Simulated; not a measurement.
**Geometry relaxation, with input and output: CH$_{8}$AlNO**

The run: geometry relaxation of CH$_{8}$AlNO. Method and program: RKS PBE0-D4/def2-SVP.

The input holds or restrains some coordinates.

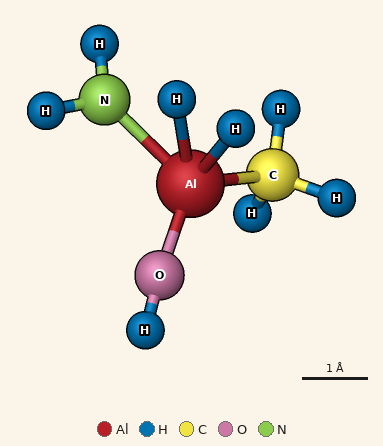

Fig. 1: The structure as given in the input (ball-and-stick view, seen at a tilt). Sticks mark near contacts. Bond lengths as drawn: Al–C 1.98 Å, Al–H 1.75 to 1.81 Å, Al–N 1.87 Å, Al–O 1.65 Å, C–H 1.09 Å, H–N 1.01 Å and H–O 0.94 Å.

### Input
```yaml
crystal:
  periodic: [false, false, false]
  atoms:
    - {symbol: Al, position_ang: [-0.242600, -0.205000, 0.183500]}
    - {symbol: H, position_ang: [1.018300, -1.469000, 0.499500]}
    - {symbol: C, position_ang: [-0.418000, 0.054800, -1.776500]}
    - {symbol: O, position_ang: [-1.461700, -0.723400, 1.162200]}
    - {symbol: H, position_ang: [1.302300, -0.541400, 0.933300]}
    - {symbol: N, position_ang: [0.943600, 0.904100, 1.112400]}
    - {symbol: H, position_ang: [0.475600, 0.480400, -2.239300]}
    - {symbol: H, position_ang: [-1.248000, 0.718700, -2.037800]}
    - {symbol: H, position_ang: [-0.611600, -0.886800, -2.297400]}
    - {symbol: H, position_ang: [-2.203400, -1.036100, 1.655700]}
    - {symbol: H, position_ang: [1.626000, 1.540600, 0.720500]}
    - {symbol: H, position_ang: [0.819500, 1.163300, 2.083900]}
basis:
  gaussian: {orbitals: def2-SVP}
hamiltonian: {xc: pbe0, dispersion: d4}
relax: {f_tol: 0.04, max_steps: 150, escape_saddle: false, constraints: [{distance: [0, 5]}, {distance: [1, 4]}, {distance: [0, 1]}, {distance: [4, 5]}]}
```

Run on 4 threads of AMD EPYC, 31 GiB of memory available, shared host.

Launch command:
```bash
dft run in.yaml --threads 4 --pin off --events-out ev --progress --plain --max-ram 9574MiB
```

### Output
```
Functional definition: PBE0
  name "PBE0"
  cite "Adamo & Barone, J. Chem. Phys. 110, 6158 (1999) doi:10.1063/1.478522"
  cite "Perdew, Burke & Ernzerhof, Phys. Rev. Lett. 77, 3865 (1996) doi:10.1103/PhysRevLett.77.3865"
  parent pbe
  parameter a = 0.25
  parameter kappa = 0.804
  parameter beta = 0.06672455060314922
  exchange = (1 - a)*pbe_x(kappa = kappa, mu = beta*pi^2/3) + a*exact_x
  correlation = pbe_c(beta = beta)
1068 factors; integrals over basis functions are off by at most 3.9e-4 eV
mean field evaluation 1: about -11275.3976 eV, gradient 8.1e1 eV
mean field evaluation 2: about -11261.4611 eV, gradient 1.1e2 eV
mean field evaluation 4: about -11288.2663 eV, gradient 4.7e0 eV
mean field evaluation 8: about -11288.3361 eV, gradient 1.7e-1 eV
mean field -11288.33613084 eV, -414.8387012994 hartree, gradient 4.3e-5 eV, S^2 0.000000; 0 other end points of the search recorded, 0 dependent functions left out
the calculation of the forces begins
reference -11288.33616132 eV, -414.8387024194 hartree; 21, 21 occupied and 79, 79 virtual orbitals, 1068 factors
relax step   1: F+E_penalty+E_count = -11288.49900144 eV  Δ(F+E_penalty+E_count) = +0.000e0 eV  max|allowed force component| = 1.111e0 eV/Å  Δτ_max = 0.0000 Å  (25 SCF iters, accepted)
  distance Al 0 - N 5 held at 1.870836 Å   reaction = -3.2642e-1 eV/Å
  distance H 1 - H 4 held at 1.062676 Å   reaction = +1.0979e0 eV/Å
  distance Al 0 - H 1 held at 1.813125 Å   reaction = -3.5376e-1 eV/Å
  distance H 4 - N 5 held at 1.500071 Å   reaction = +3.8777e-1 eV/Å
these checks for a lower state are left out or cut short: starts, cluster_reference, orbital_swaps, neighbouring_geometries, increment
1068 factors; integrals over basis functions are off by at most 3.9e-4 eV
mean field evaluation 16: about -11288.3584 eV, gradient 3.4e0 eV
mean field -11288.39941992 eV, -414.8410271300 hartree, gradient 6.4e-6 eV, S^2 0.000000; 0 other end points of the search recorded, 0 dependent functions left out
[... from here on the field's lines of each further geometry are left out, up to the last ...]
relax step   2: F+E_penalty+E_count = -11288.56301887 eV  Δ(F+E_penalty+E_count) = -6.402e-2 eV  max|allowed force component| = 4.698e-1 eV/Å  Δτ_max = 0.0816 Å  (28 SCF iters, accepted)
relax step   3: F+E_penalty+E_count = -11288.57388622 eV  Δ(F+E_penalty+E_count) = -1.087e-2 eV  max|allowed force component| = 1.582e-1 eV/Å  Δτ_max = 0.0625 Å  (28 SCF iters, accepted)
relax step   4: F+E_penalty+E_count = -11288.57797879 eV  Δ(F+E_penalty+E_count) = -4.093e-3 eV  max|allowed force component| = 1.192e-1 eV/Å  Δτ_max = 0.0364 Å  (28 SCF iters, accepted)
relax step   5: F+E_penalty+E_count = -11288.57697577 eV  Δ(F+E_penalty+E_count) = +1.003e-3 eV  max|allowed force component| = 5.640e-1 eV/Å  Δτ_max = 0.0202 Å  (28 SCF iters, rejected (line search))
relax step   6: F+E_penalty+E_count = -11288.58043646 eV  Δ(F+E_penalty+E_count) = -2.458e-3 eV  max|allowed force component| = 1.414e-1 eV/Å  Δτ_max = 0.0098 Å  (29 SCF iters, accepted)
relax step   7: F+E_penalty+E_count = -11288.60116607 eV  Δ(F+E_penalty+E_count) = -2.073e-2 eV  max|allowed force component| = 3.378e-1 eV/Å  Δτ_max = 0.1000 Å  (29 SCF iters, accepted)
relax step   8: F+E_penalty+E_count = -11288.64443939 eV  Δ(F+E_penalty+E_count) = -4.327e-2 eV  max|allowed force component| = 7.524e-1 eV/Å  Δτ_max = 0.1500 Å  (27 SCF iters, accepted)
relax step   9: F+E_penalty+E_count = -11288.67257592 eV  Δ(F+E_penalty+E_count) = -2.814e-2 eV  max|allowed force component| = 1.395e-1 eV/Å  Δτ_max = 0.2000 Å  (26 SCF iters, accepted)
relax step  10: F+E_penalty+E_count = -11288.68212757 eV  Δ(F+E_penalty+E_count) = -9.552e-3 eV  max|allowed force component| = 5.454e-2 eV/Å  Δτ_max = 0.0716 Å  (25 SCF iters, accepted)
relax step  11: F+E_penalty+E_count = -11288.68381489 eV  Δ(F+E_penalty+E_count) = -1.687e-3 eV  max|allowed force component| = 4.363e-2 eV/Å  Δτ_max = 0.0414 Å  (25 SCF iters, accepted)
the calculation of the forces begins
reference -11288.52093296 eV, -414.8454926520 hartree; 21, 21 occupied and 79, 79 virtual orbitals, 1068 factors
relax step  12: F+E_penalty+E_count = -11288.68434037 eV  Δ(F+E_penalty+E_count) = -5.255e-4 eV  max|allowed force component| = 3.319e-2 eV/Å  Δτ_max = 0.0243 Å  (25 SCF iters, accepted)
  distance Al 0 - N 5 held at 1.870836 Å   reaction = -2.4499e-1 eV/Å
  distance H 1 - H 4 held at 1.062676 Å   reaction = +1.0216e0 eV/Å
  distance Al 0 - H 1 held at 1.813125 Å   reaction = -2.9517e-1 eV/Å
  distance H 4 - N 5 held at 1.500071 Å   reaction = +5.2797e-1 eV/Å
1068 factors; integrals over basis functions are off by at most 3.9e-4 eV
mean field evaluation 96: about -11288.5209 eV, gradient 4.8e-2 eV
```

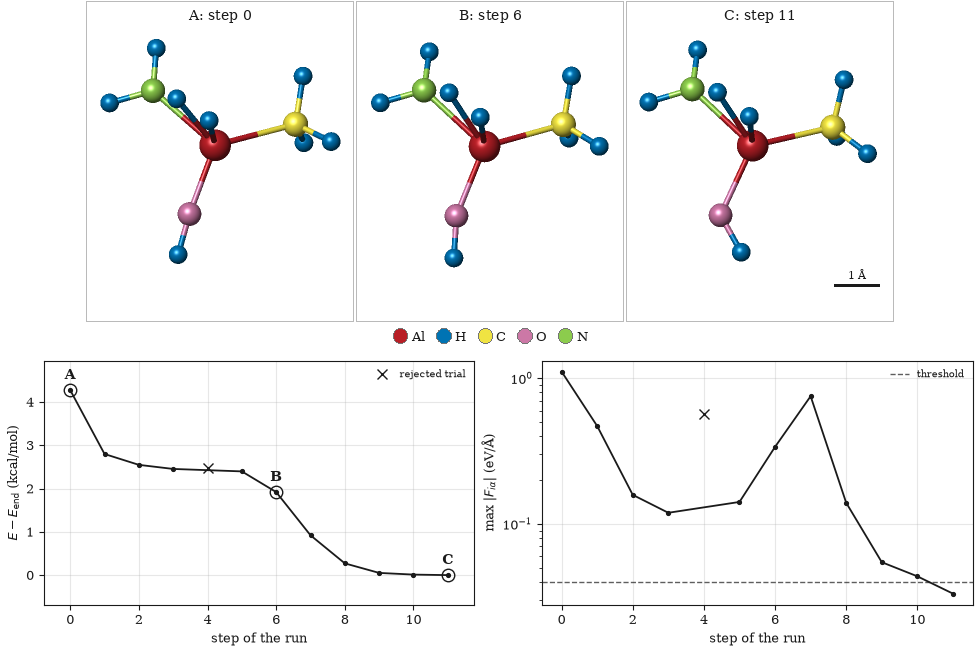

Fig. 2: Frames of the restrained relaxation (ball-and-stick view, seen at a tilt) above the curves, on which the letters mark them (the first geometry is step 0 here and step 1 in the log).

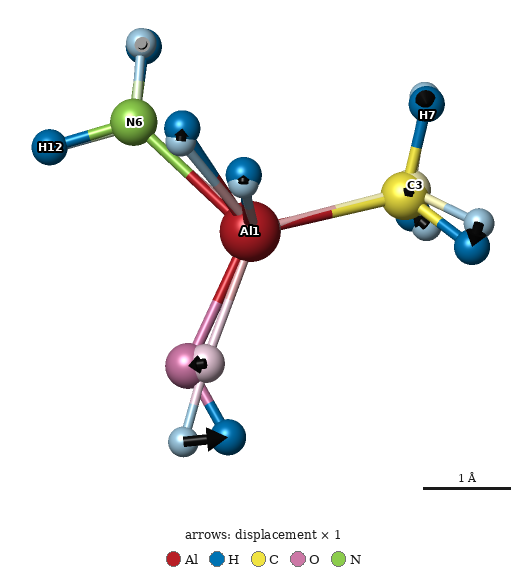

Fig. 3: Start (faint) and end (solid) with the displacements as black arrows, at true length (ball-and-stick view, seen at a tilt). The two geometries are laid on each other by the best rigid fit. The atom that moves furthest after the best rigid fit is H10 (0.52 Å). By element the largest moves are H 0.52 Å, O 0.21 Å, C 0.10 Å, Al 0.06 Å, N 0.04 Å. Among the contacts that change: Al1–O4 1.647 → 1.717 Å, Al1–H5 1.750 → 1.816 Å, Al1–C3 1.985 → 1.950 Å, O4–H10 0.944 → 0.957 Å. Among the angles that change: Al1–O4–H10 175.1° → 125.8°, H2–Al1–O4 101.1° → 106.7°, C3–Al1–H5 121.8° → 117.6°. Over 11 geometry steps the energy falls by 4.27 kcal/mol. The largest force component goes from 1.1 to 0.033 eV/Å. The line search rejected the trial step at point 4 (counted from 0) and went back. (Atoms are counted from 1 in the order of the input.)

```
mean field -11288.52090267 eV, -414.8454915387 hartree, gradient 8.7e-5 eV, S^2 0.000000; 1 other end points of the search recorded, 0 dependent functions left out
the calculation of the forces begins
reference -11288.52093296 eV, -414.8454926520 hartree; 21, 21 occupied and 79, 79 virtual orbitals, 1068 factors
Total energy: -11288.68437067 eV, -414.8514988770 hartree
Atom 0 at    -0.241123    -0.192841     0.238273 Å, force    -0.382900     0.050079    -0.150817 eV/Å
Atom 1 at     1.086413    -1.406832     0.464753 Å, force     0.547156     0.686709     0.429564 eV/Å
Atom 2 at    -0.448763     0.008731    -1.689933 Å, force     0.001557     0.010777    -0.033191 eV/Å
Atom 3 at    -1.484326    -0.611047     1.345577 Å, force     0.007801     0.008305     0.006140 eV/Å
Atom 4 at     1.431825    -0.490618     0.877697 Å, force    -0.486982    -0.387192    -0.307359 eV/Å
Atom 5 at     0.980694     0.920227     1.114784 Å, force     0.320106    -0.351582     0.019584 eV/Å
Atom 6 at     0.517033     0.203996    -2.186430 Å, force    -0.007598    -0.003823     0.004042 eV/Å
Atom 7 at    -1.117262     0.852807    -1.934175 Å, force     0.007943    -0.009554     0.012298 eV/Å
Atom 8 at    -0.878022    -0.889776    -2.164097 Å, force     0.002586     0.002667     0.010673 eV/Å
Atom 9 at    -2.234347    -1.174924     1.158536 Å, force    -0.009270    -0.009009    -0.002219 eV/Å
Atom 10 at     1.519105     1.658429     0.669290 Å, force     0.000803     0.000350     0.002419 eV/Å
Atom 11 at     0.868774     1.122048     2.105724 Å, force    -0.001203     0.002273     0.008865 eV/Å
Dipole moment:     0.159102     0.185037    -0.018416 e Å
```

### Trajectory as extended XYZ (Å, eV, eV/Å), 9 of the 12 frames kept, from step=1 to step=12
```
12
Properties=species:S:1:pos:R:3:forces:R:3 step=1 energy=-11288.49900
Al   -0.2426   -0.2050    0.1835   -0.0873   0.4198  -1.3343
H     1.0183   -1.4690    0.4995    0.4935   0.9276   0.4384
C    -0.4180    0.0548   -1.7765    0.0997  -0.1196   0.6232
O    -1.4617   -0.7234    1.1622   -0.7973  -0.2008   0.6266
H     1.3023   -0.5414    0.9333    0.1084  -0.6364  -0.2548
N     0.9436    0.9041    1.1124    0.2984  -0.3342   0.0955
H     0.4756    0.4804   -2.2393    0.3454   0.1521  -0.0770
H    -1.2480    0.7187   -2.0378   -0.2535   0.2188   0.0670
H    -0.6116   -0.8868   -2.2974   -0.0616  -0.3494  -0.0757
H    -2.2034   -1.0361    1.6557   -0.0685  -0.0333  -0.0263
H     1.6260    1.5406    0.7205    0.1093   0.0683  -0.3072
H     0.8195    1.1633    2.0839   -0.1866  -0.1131   0.2248
12
Properties=species:S:1:pos:R:3:forces:R:3 step=2 energy=-11288.56302
Al   -0.2529   -0.2171    0.1828   -0.0621   0.1700  -0.6998
H     1.0633   -1.4375    0.4391    0.4978   0.6560   0.5487
C    -0.4070    0.0429   -1.7540    0.0086  -0.0415   0.2108
O    -1.5038   -0.7092    1.1600   -0.3774  -0.0803   0.3528
H     1.3693   -0.5395    0.9180   -0.3988  -0.3795  -0.4936
N     0.9436    0.8867    1.1047    0.5032  -0.1745   0.2296
H     0.5012    0.4686   -2.2074    0.0674   0.0164  -0.0052
H    -1.2393    0.7266   -1.9865   -0.0427   0.0402  -0.0069
H    -0.6163   -0.9053   -2.2727   -0.0172  -0.0524  -0.0213
H    -2.2586   -1.0081    1.6439   -0.0262  -0.0416  -0.0431
H     1.5889    1.5560    0.6902   -0.0736  -0.0457  -0.1050
H     0.8116    1.1362    2.0820   -0.0790  -0.0671   0.0329
12
Properties=species:S:1:pos:R:3:forces:R:3 step=4 energy=-11288.57798
Al   -0.2504   -0.2192    0.1866   -0.5132  -0.0558  -0.1279
H     1.0716   -1.4363    0.4281    0.5361   0.6843   0.4986
C    -0.3964    0.0375   -1.7356   -0.0105   0.0264  -0.0674
O    -1.5248   -0.7091    1.1677    0.0848   0.0844   0.0354
H     1.4011   -0.5288    0.8721   -0.4746  -0.4088  -0.3833
N     0.9518    0.8838    1.1021    0.4618  -0.1339   0.0837
H     0.5380    0.4143   -2.1871   -0.0376  -0.0228   0.0091
H    -1.1941    0.7653   -1.9703    0.0424  -0.0300  -0.0059
H    -0.6550   -0.9036   -2.2511    0.0072   0.0404   0.0139
H    -2.2872   -1.0149    1.6361   -0.0124  -0.0473  -0.0582
H     1.5159    1.6110    0.6615   -0.0873  -0.1061   0.0553
H     0.8296    1.1001    2.0899    0.0033  -0.0308  -0.0533
12
Properties=species:S:1:pos:R:3:forces:R:3 step=5 energy=-11288.57698 accepted=F
Al   -0.2475   -0.2338    0.1871   -0.4608   0.0426  -0.1760
H     1.0834   -1.4401    0.4339    0.4978   0.6691   0.4784
C    -0.3983    0.0363   -1.7329    0.0190  -0.0129  -0.0755
O    -1.5201   -0.6971    1.1789    0.5640   0.2573  -0.2082
H     1.4060   -0.5281    0.8737   -0.4697  -0.3581  -0.3568
N     0.9459    0.8819    1.0987    0.5004  -0.1736   0.0981
H     0.5366    0.4127   -2.1843   -0.0402  -0.0273   0.0134
H    -1.1926    0.7688   -1.9610    0.0230  -0.0136   0.0017
H    -0.6620   -0.8992   -2.2554    0.0065   0.0327   0.0011
H    -2.2849   -1.0099    1.6167   -0.5568  -0.2835   0.2408
H     1.5085    1.6096    0.6584   -0.0761  -0.0937   0.0355
H     0.8250    1.0992    2.0865   -0.0071  -0.0389  -0.0523
12
Properties=species:S:1:pos:R:3:forces:R:3 step=7 energy=-11288.60117
Al   -0.2552   -0.2291    0.2077   -0.2798   0.1320  -0.4537
H     1.0751   -1.4364    0.4529    0.5273   0.6952   0.4081
C    -0.3995    0.0360   -1.7216    0.0448  -0.0609   0.0470
O    -1.5113   -0.6693    1.2259   -0.1799  -0.0070   0.3378
H     1.4164   -0.5112    0.8489   -0.4859  -0.3817  -0.2691
N     0.9528    0.8951    1.0892    0.2763  -0.5206   0.0929
H     0.5546    0.3517   -2.1762    0.0111  -0.0065   0.0107
H    -1.1474    0.8072   -1.9659   -0.0409   0.0481   0.0112
H    -0.7125   -0.8865   -2.2359   -0.0121  -0.0330  -0.0248
H    -2.3038   -1.0776    1.5478    0.0216  -0.0566  -0.1319
H     1.4722    1.6404    0.6433    0.1107   0.1639  -0.0808
H     0.8587    1.0797    2.0838    0.0067   0.0271   0.0525
12
Properties=species:S:1:pos:R:3:forces:R:3 step=8 energy=-11288.64444
Al   -0.2703   -0.2282    0.2198   -0.2105   0.0858  -0.2964
H     1.0684   -1.4255    0.4684    0.5426   0.6875   0.3555
C    -0.4079    0.0191   -1.7083   -0.0010  -0.0550  -0.0273
O    -1.4918   -0.6251    1.3216   -0.7524  -0.3771   0.3845
H     1.4185   -0.4899    0.8308   -0.5154  -0.3734  -0.2349
N     0.9430    0.9121    1.0727    0.3165  -0.5279   0.0865
H     0.5787    0.2532   -2.1449   -0.0256   0.0164   0.0062
H    -1.0795    0.8630   -1.9390   -0.0060   0.0231  -0.0330
H    -0.7947   -0.8614   -2.2479   -0.0141   0.0074   0.0426
H    -2.2888   -1.1589    1.4227    0.5924   0.3286  -0.2268
H     1.4411    1.6735    0.6285    0.0962   0.1408  -0.0706
H     0.8834    1.0684    2.0756   -0.0227   0.0437   0.0138
12
Properties=species:S:1:pos:R:3:forces:R:3 step=9 energy=-11288.67258
Al   -0.2659   -0.1811    0.2281   -0.4003   0.0417  -0.0873
H     1.0301   -1.4256    0.4713    0.6047   0.7105   0.3942
C    -0.4470    0.0287   -1.7020   -0.0698   0.1154   0.0311
O    -1.4733   -0.6039    1.3745    0.0714   0.1213  -0.0384
H     1.3988   -0.5121    0.8700   -0.4684  -0.4019  -0.3315
N     0.9844    0.9130    1.0881    0.2930  -0.2553  -0.0271
H     0.5444    0.2494   -2.1328   -0.0039  -0.0677  -0.0784
H    -1.1141    0.8628   -1.9945    0.0521  -0.1280   0.1032
H    -0.8304   -0.8864   -2.1813    0.0286   0.0113  -0.0679
H    -2.1971   -1.2151    1.2540   -0.0785  -0.0501  -0.0360
H     1.5315    1.6548    0.6507   -0.0906  -0.1395   0.0854
H     0.8386    1.1158    2.0739    0.0616   0.0423   0.0526
12
Properties=species:S:1:pos:R:3:forces:R:3 step=11 energy=-11288.68382
Al   -0.2450   -0.1969    0.2385   -0.3438   0.0790  -0.1885
H     1.0890   -1.4061    0.4527    0.5358   0.6734   0.4466
C    -0.4476    0.0111   -1.6901   -0.0033  -0.0336   0.0028
O    -1.4794   -0.6166    1.3527   -0.0165   0.0024   0.0190
H     1.4315   -0.4921    0.8728   -0.4892  -0.3716  -0.3243
N     0.9782    0.9180    1.1107    0.3177  -0.3650   0.0530
H     0.5217    0.2148   -2.1754   -0.0002   0.0047  -0.0077
H    -1.1225    0.8473   -1.9395   -0.0030   0.0077   0.0053
H    -0.8615   -0.8933   -2.1664   -0.0040   0.0040  -0.0041
H    -2.2460   -1.1604    1.1741    0.0004  -0.0111  -0.0075
H     1.5190    1.6560    0.6681   -0.0037   0.0024  -0.0040
H     0.8626    1.1183    2.1016    0.0097   0.0076   0.0094
12
Properties=species:S:1:pos:R:3:forces:R:3 step=12 energy=-11288.68434
Al   -0.2411   -0.1928    0.2383   -0.3829   0.0501  -0.1508
H     1.0864   -1.4068    0.4648    0.5472   0.6867   0.4296
C    -0.4488    0.0087   -1.6899    0.0016   0.0108  -0.0332
O    -1.4843   -0.6110    1.3456    0.0078   0.0083   0.0061
H     1.4318   -0.4906    0.8777   -0.4870  -0.3872  -0.3074
N     0.9807    0.9202    1.1148    0.3201  -0.3516   0.0196
H     0.5170    0.2040   -2.1864   -0.0076  -0.0038   0.0040
H    -1.1173    0.8528   -1.9342    0.0079  -0.0096   0.0123
H    -0.8780   -0.8898   -2.1641    0.0026   0.0027   0.0107
H    -2.2343   -1.1749    1.1585   -0.0093  -0.0090  -0.0022
H     1.5191    1.6584    0.6693    0.0008   0.0003   0.0024
H     0.8688    1.1220    2.1057   -0.0012   0.0023   0.0089
```

### Key numbers

- outcome: converged under the restraints of the input
- total energy: −11288.6844 eV
- mean-field energy: −11288.5209 eV
- dispersion energy: −0.1634 eV
- SCF solution under orbital rotations: stable
- largest force (length of the vector) at the end, held atoms and coordinates included: 0.977 eV/Å
- dipole moment: 1.18 D
- wall time: 10 s (CPU time 29 s)
- peak memory: 0.23 GiB
